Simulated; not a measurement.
# Monolayer SnO: surface electronic structure, part 3 of 3

Aim: the bands that angle-resolved photoemission would see on monolayer SnO, and the vacuum level.

DFT, PBE, plane-wave PAW, default files, scalar-relativistic (the session's first sound run).

So far, gap on the k-mesh (eV): step 3 (relaxing the atoms) 3.11; step 4 (bands by layer) 3.05.

### 5. With spin–orbit coupling

This step: DFT, PBE, plane-wave PAW, default files, with spin-orbit coupling.

Spin–orbit coupling splits and shifts levels of heavy atoms, so the bands are solved again with spinors.

File input.yaml:

```yaml
crystal:
  lattice:
    - [3.818816308, 0.0, 0.0]
    - [0.0, 3.818816308, 0.0]
    - [0.0, 0.0, 17.29357104]
  atoms:
    - { symbol: Sn, position: [0.5, 0.0, 0.568386576] }
    - { symbol: O, position: [0.5, 0.5, 0.5] }
    - { symbol: O, position: [0.0, 0.0, 0.5] }
    - { symbol: Sn, position: [0.0, 0.5, 0.431613424] }
kpoints:
  mp_grid: { grid: [8, 8, 1] }
  band_path:
    path: [[0.5, 0.5, 0.0], [0.0, 0.0, 0.0], [0.5, 0.0, 0.0], [0.5, 0.5, 0.0]]
    npoints: 20
scf:
  occupations: { method: fermi_dirac, width: 0.02 }
  n_extra_bands: 16
hamiltonian:
  xc: pbe
  pseudopotentials: { kind: paw_fr }
output:
  forces: true
  write_potential: true
  volumetric_format: []
  fatbands: true
magnetization:
  noncollinear: true
  spin_orbit: true
```

Run with:

```sh
dft run input.yaml --threads 2 --pin off --max-ram 4096MiB --backend cpu --events-out ev --progress --plain --runs-dir out
```

Numbers of over 12 decimals in the logs are rounded to 6 here.

What it wrote:

```text
[...]
non-collinear run that drives no moment, with spin-orbit: no starting moment large enough to seed its density (crystal.atoms[].spin), no starting occupations that ask for one, no magnetisation constraint and no magnetic field, so the semilocal B_xc is pinned to zero
Crystal: 4 atoms, lattice volume = 252.198 Å³
Basis set: ecut = 420 eV, 4913 PW (Γ), exchange–correlation on 54×54×240 points (8 copies of the dense FFT grid, shifted against one another)
Bands: 56, of which v1, the nominal top of the filled ones, is band 40 counted from 1 (39 counted from 0)
Symmetry: 16 space group operations + 16 with time reversal
[...]
k-points: 15 of 64
Projection manifold: j_resolved (fully-relativistic pseudo-atomic orbitals)
[...]
SCF iter   1: F=—  HF=-13191.606820 eV  |F-HF|=—  |Δ(HF+E_count)|=         —  Δρ=7.28e-2  dr2=1.63e1  dr2_m=0.00e0 (ungated)  ethr=3.10e-3  |M|=0.00e0 ∫|m|=0.00e0 μB  |m|>n=0.0e0 m-floor=0.0e0 τ_xc=0.0e0  β_m=0.30  ⟨swp⟩=7.7  Hψ=2280  notcnv=0  defer=42
[...]
spin=Noncollinear: Resta preconditioning applied to the charge; magnetization (m_x, m_y, m_z) channels mix plain (no charge-response kernel on spin).
SCF iter   2: F=—  HF=-13187.651514 eV  |F-HF|=—  |Δ(HF+E_count)|=    3.96e0  Δρ=1.96e-2  dr2=6.88e-1  dr2_m=0.00e0 (ungated)  ethr=3.10e-3  |M|=0.00e0 ∫|m|=0.00e0 μB  |m|>n=0.0e0 m-floor=0.0e0 τ_xc=0.0e0  β_m=0.31  ⟨swp⟩=4.1  Hψ=943  notcnv=0  defer=170
[...]
SCF iter   8: F=-13187.520994 eV  HF=-13187.520994 eV  |F-HF|=1.87e-9  |Δ(HF+E_count)|=   1.99e-7  Δρ=2.83e-6  dr2=1.63e-8  dr2_m=0.00e0 (ungated)  ethr=2.50e-10  |M|=0.00e0 ∫|m|=0.00e0 μB  |m|>n=0.0e0 m-floor=0.0e0 τ_xc=0.0e0  ⟨swp⟩=23.5  Hψ=4151  notcnv=0
SCF 1 converged in 8 iterations: F = -13187.520994 eV  dr2 = 1.63e-8
[...]
SCF converged after 8 iterations
Magnetization: |M| = 0.0000 μB,  M = (+0.0000, +0.0000, +0.0000) μB
Absolute magnetization: 0.0000 μB (∫|m|)
  site 0: m = (+0.0000, +0.0000, +0.0000) μB, |m| = 0.0000 μB  (R = 0.93 Å)
  site 1: m = (+0.0000, +0.0000, +0.0000) μB, |m| = 0.0000 μB  (R = 0.93 Å)
  site 2: m = (+0.0000, +0.0000, +0.0000) μB, |m| = 0.0000 μB  (R = 0.93 Å)
  site 3: m = (+0.0000, +0.0000, +0.0000) μB, |m| = 0.0000 μB  (R = 0.93 Å)
Free energy (F): -13187.520994 eV
[...]
Internal energy: -13187.520994 eV  (E = F + TS)
E sigma→0 (E₀):  -13187.520994 eV
Fermi energy:    0.066193 eV
[...]
--- Forces (eV/Å), atoms counted from 1 ---
  atom   1  Sn    -0.00000000     0.00000000     0.03970238
  atom   2  O      0.00000000     0.00000000    -0.00000000
  atom   3  O      0.00000000     0.00000000    -0.00000000
  atom   4  Sn     0.00000000     0.00000000    -0.03970238
  max |Σ_I F_I| component: 5.55e-17 eV/Å
--- Band table (eV; the first three rows and the last of 15) ---
  k-point 0: bands = [... 36 lower, -3.0769, -3.0769, -1.5097, -1.5097, 1.6600, 1.6600, 1.7445, 1.7445, ... 12 higher]
  k-point 1: bands = [... 36 lower, -3.0739, -3.0739, -1.4894, -1.4894, 2.0099, 2.0099, 2.0570, 2.0570, ... 12 higher]
  k-point 2: bands = [... 36 lower, -2.9469, -2.9469, -1.4715, -1.4715, 2.5108, 2.5108, 2.6425, 2.6425, ... 12 higher]
  k-point 14: bands = [... 36 lower, -2.1297, -2.1297, -2.1297, -2.1297, 1.6520, 1.6520, 1.6520, 1.6520, ... 12 higher]
```

It took 2.8 min on 2 threads of Arm Neoverse V1, shared host; peak memory 1.2 GiB.

This step gave:

```
free energy                                                         : -13187.5210 eV
Fermi energy                                                        : 0.06619 eV
gap on the k-mesh                                                   : 3.043 eV
gap on the path                                                     : 3.034 eV
least direct gap on the path                                        : 3.170 eV
valence top on path                                                 : 0.0079 eV
ionisation potential, upper face                                    : 5.423 eV
upper vacuum level less the lowest empty level (Kohn–Sham affinity) : 2.380 eV
ionisation potential, lower face                                    : 5.423 eV
```

Electronic bands along the path, in eV, zero at the valence-band maximum; v1 is the highest filled band, c1 the lowest empty one:

```tsv
point	v4	v3	v2	v1
M	-0.66	-0.66	-0.66	-0.66
Γ	-1.61	-1.61	-0.04	-0.04
X	-0.52	-0.52	-0.52	-0.52
M	-0.66	-0.66	-0.66	-0.66
```

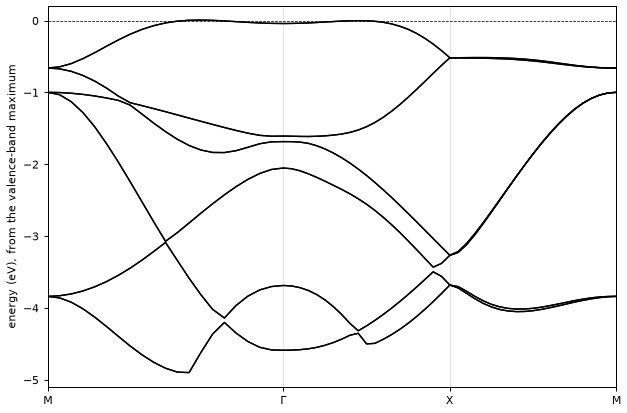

Electronic bands along the path.

The two runs compared:

```tsv
quantity	this run	base run	difference
ionisation potential, upper face (eV)	5.4231	5.4138	0.00930
upper vacuum level less the lowest empty level (Kohn–Sham affinity) (eV)	2.3797	2.3601	0.0196
gap on the k-mesh (eV)	3.0434	3.0538	-0.0104
```

### 6. A slab without images along the normal

This step: DFT, PBE, plane-wave PAW, default files, scalar-relativistic.

Cutting the Coulomb interaction along the normal removes the images by another route.

File input.yaml:

```yaml
crystal:
  lattice:
    - [3.818816308, 0.0, 0.0]
    - [0.0, 3.818816308, 0.0]
    - [0.0, 0.0, 17.29357104]
  atoms:
    - { symbol: Sn, position: [0.5, 0.0, 0.568386576] }
    - { symbol: O, position: [0.5, 0.5, 0.5] }
    - { symbol: O, position: [0.0, 0.0, 0.5] }
    - { symbol: Sn, position: [0.0, 0.5, 0.431613424] }
  periodic: [true, true, false]
kpoints:
  mp_grid: { grid: [8, 8, 1] }
scf:
  occupations: { method: fermi_dirac, width: 0.02 }
  n_extra_bands: 8
hamiltonian:
  xc: pbe
  pseudopotentials: { kind: paw }
output:
  forces: true
  write_potential: true
  volumetric_format: []
  dos:
    projected: true
    de: 0.05
    e_range: [-30, 12]
    method: { smearing: { sigma: 0.12, scheme: gaussian } }
```

What it wrote:

```text
Warning: crystal.periodic: the lattice vector that does not repeat stood 0.000° off the slab's normal, 17.294 Å along it as the deck builds it. The run solves the slab on a vector along the normal, 28.531 Å long, with every atom where it was (on the deck's vector they left 14.93 Å outside them, and the widest stretch free of ions among them is 1.18 Å). A fractional position that the run reports is one of the run's ce [...]
crystal.periodic: the lattice vector that does not repeat stood 0.000° off the slab's normal, 17.294 Å along it as the deck builds it. The run solves the slab on a vector along the normal, 28.531 Å long, with every atom where it was (on the deck's vector they left 14.93 Å outside them, and the widest stretch free of ions among them is 1.18 Å). A fractional position that the run reports is one of the run's cell, which [...]
[...]
Crystal: 4 atoms, lattice volume = 416.072 Å³
Basis set: ecut = 420 eV, 8151 PW (Γ), exchange–correlation on 54×54×384 points (8 copies of the dense FFT grid, shifted against one another)
Bands: 28, of which v1, the nominal top of the filled ones, is band 20 counted from 1 (19 counted from 0)
Symmetry: 16 space group operations
[...]
k-points: 15 of 64
[...]
SCF iter   1: F=—  HF=-13183.262634 eV  |F-HF|=—  |Δ(HF+E_count)|=         —  Δρ=1.81e-3  dr2=3.36e-2  ethr=1.77e-3  ⟨swp⟩=11.2  Hψ=2782  notcnv=0  defer=1
[...]
SCF iter   7: F=-13183.262479 eV  HF=-13183.262480 eV  |F-HF|=4.37e-8  |Δ(HF+E_count)|=   5.97e-7  Δρ=3.75e-6  dr2=7.69e-8  ethr=2.50e-10  ⟨swp⟩=26.3  Hψ=4590  notcnv=0
SCF 1 converged in 7 iterations: F = -13183.262479 eV  dr2 = 7.69e-8
[...]
SCF converged after 7 iterations
Free energy (F): -13183.262479 eV
[...]
Internal energy: -13183.262479 eV  (E = F + TS)
E sigma→0 (E₀):  -13183.262479 eV
Fermi energy:    -3.872475 eV
[...]
--- Forces (eV/Å), atoms counted from 1 ---
  atom   1  Sn     0.00000000     0.00000000     0.03879613
  atom   2  O      0.00000000     0.00000000     0.00000000
  atom   3  O      0.00000000     0.00000000     0.00000000
  atom   4  Sn     0.00000000     0.00000000    -0.03879613
  max |Σ_I F_I| component: 0.00e0 eV/Å
--- Band table (eV; the first three rows and the last of 15) ---
  k-point 0: bands = [... 16 lower, -7.4619, -7.0502, -7.0502, -5.4544, -2.2749, -2.1843, -0.1622 (-0.1874°), -0.0336 (-0.0850°), ... 4 higher]
  k-point 1: bands = [... 16 lower, -7.6432, -7.1869, -7.0167, -5.4337, -1.9180, -1.8770, -0.4417 (-0.4418°), 0.0114 (-0.0151°), ... 4 higher]
  k-point 2: bands = [... 16 lower, -7.9639, -7.5629, -6.8898, -5.4154, -1.3851, -1.3251 (-1.3251°), -1.0908 (-1.0908°), -0.0962 (-0.0962°), ... 4 higher]
  k-point 14: bands = [... 16 lower, -6.4051, -6.4051, -6.0770, -6.0770, -2.2793, -2.2793, -0.1705, -0.1705, ... 4 higher]
  ° read free of the cell's end (the report's vacuum.weakly_bound_levels)
  °? not known for the slab's own: over its row's bound_up_to_ev there, or no deeper under its free states than its continued_xc_part_ev in size
```

Run time: 8.7 s. Hardware: 2 threads; peak memory 0.61 GiB; 17 s of CPU time.

Numbers from this step:

* free energy: -13183.2625 eV
* Fermi energy: -3.872 eV
* gap on the k-mesh: 3.054 eV
* ionisation potential, upper face: 5.414 eV
* upper vacuum level less the lowest empty level (Kohn–Sham affinity): 2.360 eV
* ionisation potential, lower face: 5.414 eV

Simulated valence spectra by photon energy, shown to 13 eV, since a deeper line would dwarf them at some energies; the 100 % can be that line's tail at the edge; this run's widths, added to any smearing of the DOS itself: Gaussian 0.2 eV, Lorentzian 0.2 eV plus 0.05 an eV of depth. Table of intensity by binding energy, zero at the valence-band maximum; values in % of the maximum within 13 eV:

```tsv
binding energy (eV)	40.8 eV	1253.6 eV	1486.7 eV	5414.7 eV
0	54.8	88.2	88.0	87.0
2	83.2	45.7	41.7	25.3
4	89.5	73.6	69.4	50.6
6	27.5	51.7	50.4	46.9
8	7.23	21.1	19.9	12.6
10	2.70	19.5	17.7	6.08
12	3.05	29.4	26.6	8.09
```

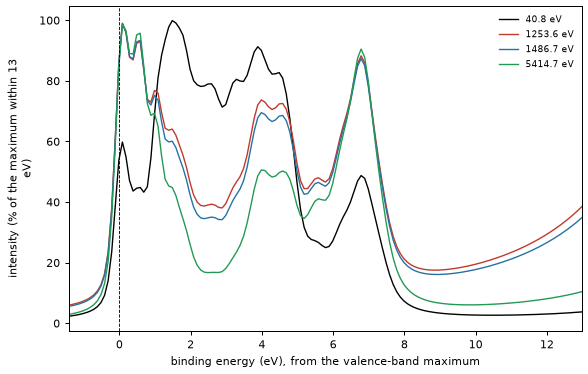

Intensity, plotted against binding energy.

From the valence-band maximum. Table of planar mean, electrostatic potential by z:

```tsv
z (Å)	planar mean, electrostatic potential (eV)
0.0	5.41
2.5	5.41
5.0	5.33
7.5	0.398
10.0	0.103
12.5	5.37
15.0	5.41
17.5	5.41
20.0	5.41
22.5	5.41
25.0	5.41
27.5	5.41
```

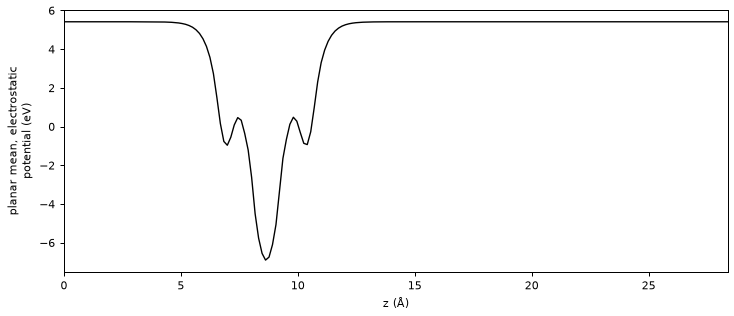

Planar mean, electrostatic potential, plotted against z.

Spectra as before, but with a recipe of its own (widths, and in some runs the light), which changes peak heights and what is resolved: Gaussian 0.2 eV, Lorentzian 0.2 eV plus 0.05 times the binding energy, unpolarised light, analyser at 60°, emission 60° from the normal, Fermi edge at 300 K; some photon energies differ too.

Side by side:

```tsv
quantity	this run	base run	difference
gap on the k-mesh (eV)	3.0537	3.0538	-5.5e-5
```

The ionisation potential, upper vacuum level less the lowest empty level (Kohn–Sham affinity) and gap on the k-mesh move by 0.00 eV at most against the base run, so this change doesn't matter for them.

### 7. What came out

* ionisation potential: 5.41 eV
* electron affinity (Kohn–Sham): 2.36 eV

The valence top of monolayer SnO lies 5.41 eV below the vacuum and the lowest empty level 2.36 eV without spin–orbit coupling (5.42 and 2.38 eV with it). The gap on the path is indirect, between two points on the line from M to Γ. At 1486.7 eV the valence spectrum has its highest listed peaks within 13 eV at 0.1 eV (Sn 5s), 0.6 eV (Sn 5s), 1.0 eV (Sn 5s), 4.0 eV (mixed, Sn 5s leading) and 6.8 eV (Sn 5s), and the deeper Sn 4d line at 20.2 eV is higher still (without the spin–orbit splitting that a measurement shows). The shell named is the one with most of the intensity, cross sections included, not always the one with most states there. In the main run, from 1486.7 eV towards hard X-rays the Sn 5s share grows by 26 points, as its cross section falls more slowly with photon energy than those of the shells it gains on. With spin-orbit coupling on, the ionisation potential stays within 0.02 eV. With Coulomb interaction cut along the normal, the ionisation potential stays within 0.02 eV. Semilocal functionals put filled localised shells such as Sn 4d too near the top of the filled states. The affinity uses the Kohn–Sham gap, which is too small, so the true affinity is lower and the true ionisation potential usually higher.

[Logs are printed without paths, hosts, clocks, repeated set-up lines and the standing remarks that a program may print on its own settings, such as how far it seeks lower states.]

[Hosts, paths, dates, database ids (printed as entryN), source tags and the programs' standing remarks are cut or masked in the printed files.]

[Maps of the electrostatic potential energy from the program leave out the sawtooth potential of an applied field or a dipole correction, so their vacuum need not be flat; work functions include it.]
